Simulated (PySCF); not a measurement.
# CHO+ (SMILES C#[O+]) at M06-L/cc-pVTZ

Aim: the energy change on altering one bond length of CHO+ at M06-L/cc-pVTZ, from 2 runs. The job is set up through a Python script.

Program for the calculation: PySCF 2.14.0.

4 further runs of the same task are left out: 1 that didn't finish, 3 set aside as unsound or not needed.

### Step 1. The system as given

CHO+: 3 atoms, total charge +1, spin state singlet. As SMILES, `C#[O+]`. Geometry: relaxed at GFN2-xTB.

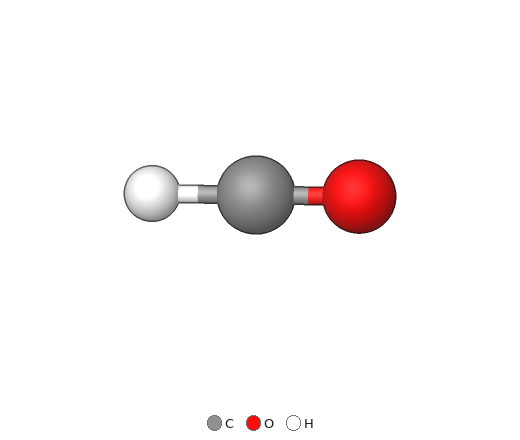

Viewed from a chosen angle; carbon grey, oxygen red, hydrogen white.

### Step 2. The energy at M06-L/cc-pVTZ

Contents of mol.xyz:

```xyz
3

C      0.000660     0.002380     0.000800
O      0.164200     1.060720     0.207090
H     -0.164860    -1.063100    -0.207890
```

Contents of run.py:

```python
from pyscf import gto, dft

molecule = gto.Mole()
molecule.atom = 'mol.xyz'
molecule.spin = 0
molecule.max_memory = 1860
molecule.verbose = 3
molecule.charge = 1
molecule.basis = 'cc-pvtz'
molecule.build()

myscf = dft.RKS(molecule)
myscf.xc = 'm06-l'
myscf.grids.level = 5
myscf.conv_tol = 1e-10
myscf.kernel()
if not myscf.converged:
    myscf = myscf.newton().run(myscf.mo_coeff, myscf.mo_occ)

energy = myscf.e_tot
print('E = %.10f Eh' % energy)
```

Run with:

```console
$ OMP_NUM_THREADS=1 python run.py
```

Standard output:

```text
converged SCF energy = -113.578845918448
E = -113.5788459184 Eh
```

Wall time 9.9 s (1 thread of Arm Neoverse V1, shared host); peak memory 0.4 GiB.

### Step 3. The distorted shape at the same level

Contents of geometry.xyz:

```xyz
3
CHO
C      0.199285     1.280963     0.251229
O      0.362825     2.339303     0.457519
H     -0.164860    -1.063100    -0.207890
```

Contents of input.py:

```python
from pyscf import gto, dft

mol = gto.M(
    atom='geometry.xyz',
    verbose=4,
    charge=1,
    max_memory=1860,
    spin=0,
    basis='cc-pvtz',
)

myscf = dft.RKS(mol)
myscf.xc = 'm06-l'
myscf.conv_tol = 1e-10
myscf.grids.level = 5
myscf.kernel()
if not myscf.converged:
    myscf = myscf.newton().run(myscf.mo_coeff, myscf.mo_occ)

e_final = myscf.e_tot
print(f'total energy: {e_final:.8f} hartree')
```

Run with:

```console
$ OMP_NUM_THREADS=1 python input.py
```

Standard output:

```text
PySCF version 2.14.0

[INPUT] num. atoms = 3
[INPUT] num. electrons = 14
[INPUT] charge = 1
[INPUT] spin (= nelec alpha-beta = 2S) = 0
[INPUT] symmetry False subgroup None
[INPUT] Mole.unit = angstrom
[INPUT] Symbol           X                Y                Z      unit          X                Y                Z       unit  Magmom
[INPUT]  1 C      0.199285000000   1.280963000000   0.251229000000 AA    0.376594070734   2.420669245701   0.474754004548 Bohr   0.0
[INPUT]  2 O      0.362825000000   2.339303000000   0.457519000000 AA    0.685639881145   4.420641992373   0.864585606785 Bohr   0.0
[INPUT]  3 H     -0.164860000000  -1.063100000000  -0.207890000000 AA   -0.311540248896  -2.008967843025  -0.392855164036 Bohr   0.0

nuclear repulsion = 25.8119096534
number of shells = 24
number of NR pGTOs = 100
number of NR cGTOs = 74
basis = cc-pvtz
ecp = {}

******** <class 'pyscf.dft.rks.RKS'> ********
method = RKS
initial guess = minao
damping factor = 0
level_shift factor = 0
DIIS = <class 'pyscf.scf.diis.CDIIS'>
diis_start_cycle = 1
diis_space = 8
diis_damp = 0
SCF conv_tol = 1e-10
SCF conv_tol_grad = None
SCF max_cycles = 50
direct_scf = True
direct_scf_tol = 1e-13
XC library pyscf.dft.libxc version 7.0.0
    S. Lehtola, C. Steigemann, M. J.T. Oliveira, and M. A.L. Marques.,  SoftwareX 7, 1–5 (2018)
XC functionals = m06-l
    Y. Zhao and D. G. Truhlar.,  Theor. Chem. Acc. 120, 215 (2008)
radial grids:
    Treutler-Ahlrichs [JCP 102, 346 (1995); DOI:10.1063/1.469408] (M4) radial grids

becke partition: Becke, JCP 88, 2547 (1988); DOI:10.1063/1.454033
pruning grids: <function nwchem_prune>
grids dens level: 5
symmetrized grids: False
atomic radii adjust function: <function treutler_atomic_radii_adjust>
small_rho_cutoff = 0
Set gradient conv threshold to 1e-05
Initial guess from minao.
tot grids = 109496
init E= -114.008923080118
  HOMO = -0.368417171431231  LUMO = -0.195596432008896  gap/eV = 4.70269
cycle= 1 E= -113.322106469254  delta_E= 0.687  |g|= 0.577  |ddm|= 1.35
  HOMO = -0.584873722329168  LUMO = -0.526659017390841  gap/eV = 1.58410
cycle= 2 E= -111.124939764219  delta_E=  2.2  |g|= 2.84  |ddm|= 1.57
  HOMO = -0.643414470824071  LUMO = -0.503069104098341  gap/eV = 3.81899
cycle= 3 E= -113.399204756103  delta_E= -2.27  |g|= 0.163  |ddm|= 1.44
  HOMO = -0.628160698796636  LUMO = -0.539160454800635  gap/eV = 2.42182
cycle= 4 E= -113.309863811858  delta_E= 0.0893  |g|= 0.454  |ddm|= 0.587
  HOMO = -0.643601729035217  LUMO = -0.537845615050951  gap/eV = 2.87777
cycle= 5 E= -113.410398047076  delta_E= -0.101  |g|= 0.0524  |ddm|= 0.38
  HOMO = -0.650489817394527  LUMO = -0.54594150802372  gap/eV = 2.84490
cycle= 6 E= -113.411072240121  delta_E= -0.000674  |g|= 0.027  |ddm|= 0.0255
  HOMO = -0.65277924935069  LUMO = -0.544791948088658  gap/eV = 2.93848
cycle= 7 E= -113.411463060126  delta_E= -0.000391  |g|= 0.00839  |ddm|= 0.0419
  HOMO = -0.651426017477663  LUMO = -0.544296698162736  gap/eV = 2.91514
cycle= 8 E= -113.411505035159  delta_E= -4.2e-05  |g|= 0.000572  |ddm|= 0.0102
  HOMO = -0.651577969797181  LUMO = -0.544465357619515  gap/eV = 2.91468
cycle= 9 E= -113.411505113637  delta_E= -7.85e-08  |g|= 0.000136  |ddm|= 0.000455
  HOMO = -0.6515939300384  LUMO = -0.54447457131795  gap/eV = 2.91487
cycle= 10 E= -113.411505121409  delta_E= -7.77e-09  |g|= 1.71e-05  |ddm|= 0.000126
  HOMO = -0.651590477636299  LUMO = -0.544467166082875  gap/eV = 2.91497
cycle= 11 E= -113.411505121366  delta_E= 4.29e-11  |g|= 2.04e-05  |ddm|= 3.26e-05
  HOMO = -0.651589784807495  LUMO = -0.544468090071867  gap/eV = 2.91493
cycle= 12 E= -113.411505121517  delta_E= -1.52e-10  |g|= 1.55e-06  |ddm|= 1.78e-05
  HOMO = -0.651589820601943  LUMO = -0.544467888186993  gap/eV = 2.91494
cycle= 13 E= -113.411505121518  delta_E= -3.69e-13  |g|= 2.43e-07  |ddm|= 2.13e-06
  HOMO = -0.651589828253249  LUMO = -0.544467921874643  gap/eV = 2.91494
Extra cycle  E= -113.411505121518  delta_E= -3.13e-13  |g|= 6.79e-07  |ddm|= 5.17e-07
converged SCF energy = -113.411505121518
total energy: -113.41150512 hartree
```

It took 13 s on 1 thread of Arm Neoverse V1, shared host; peak memory 0.4 GiB.

### Step 4. Summary of results

At M06-L/cc-pVTZ:

| quantity | value |
| --- | --- |
| first shape: total energy | -113.57885 Eh |
| first shape: HOMO energy | -21.55 eV |
| first shape: LUMO energy | -10.87 eV |
| first shape: HOMO–LUMO gap | 10.68 eV |
| distorted shape: total energy | -113.41151 Eh |
| distorted shape: HOMO energy | -17.73 eV |
| distorted shape: LUMO energy | -14.82 eV |
| distorted shape: HOMO–LUMO gap | 2.91 eV |
| energy change with the C1–H3 bond stretched from 1.098 to 2.416 Å | 4.554 eV |

In words: With the C1–H3 bond stretched from 1.098 to 2.416 Å the energy rises by 4.55 eV (105 kcal/mol). The first shape isn't relaxed at this level, so the change isn't measured from a minimum. Mulliken charges (distorted shape) run from +0.13 on O2 to +0.63 on H3; they depend strongly on the basis.
